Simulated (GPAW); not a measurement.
# Energy loss in WC at growing momentum

Qusongite (WC), hexagonal, space group P6̄m2 (No. 187), with a = 2.907 Å and c = 2.837 Å. GPAW computed the loss function with LDA in the random-phase approximation, with local fields, on 15 × 15 × 12 k-points and with Lorentzian lines of 0.30 eV full width. Each curve belongs to one momentum that the fast electron hands over, and is widened by a Gaussian of 0.8 eV, much as a spectrometer would do.

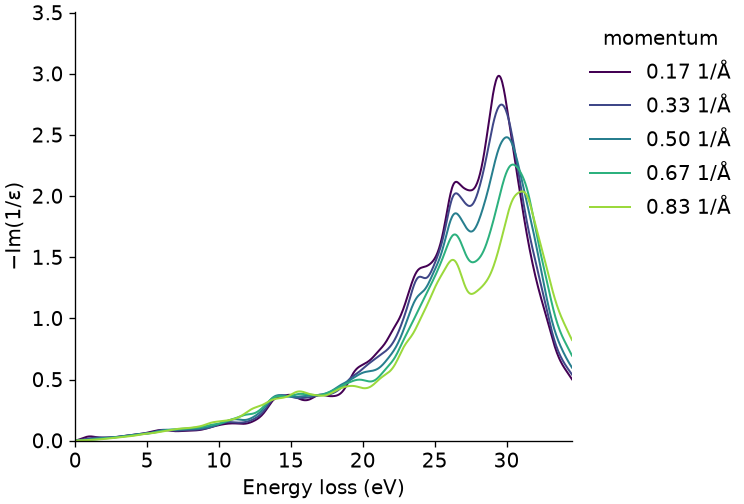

```
momentum (1/Å)  highest point (eV)  its height
          0.17                29.5        2.98
          0.33                29.7        2.75
          0.50                30.0        2.48
          0.67                30.5        2.26
          0.83                31.1        2.04
```

The highest point moves up with momentum, from 29.5 to 31.1 eV. Its height falls with each step. The momentum lies across the main axis.

The run also holds a curve at 1.00 1/Å, not shown here. Small ripples in the curves can come from the mesh.

Measured cost of this study's runs, whether or not they are used above (GPAW, LDA, WC, 2 atoms, cutoff 500 eV), all on 1 thread of Arm Neoverse V2, shared host:

| run | k-mesh | local-field cutoff | wall time |
| --- | --- | --- | --- |
| SCF | 9×9×8 | – | 6.9 s |
| states at fixed density | 15×15×12 | – | 39 s |
| loss spectrum | 15×15×12 | 50 eV | 59 s |

Each time is that of one step. Some steps read the files of earlier runs, which need not all be listed here.
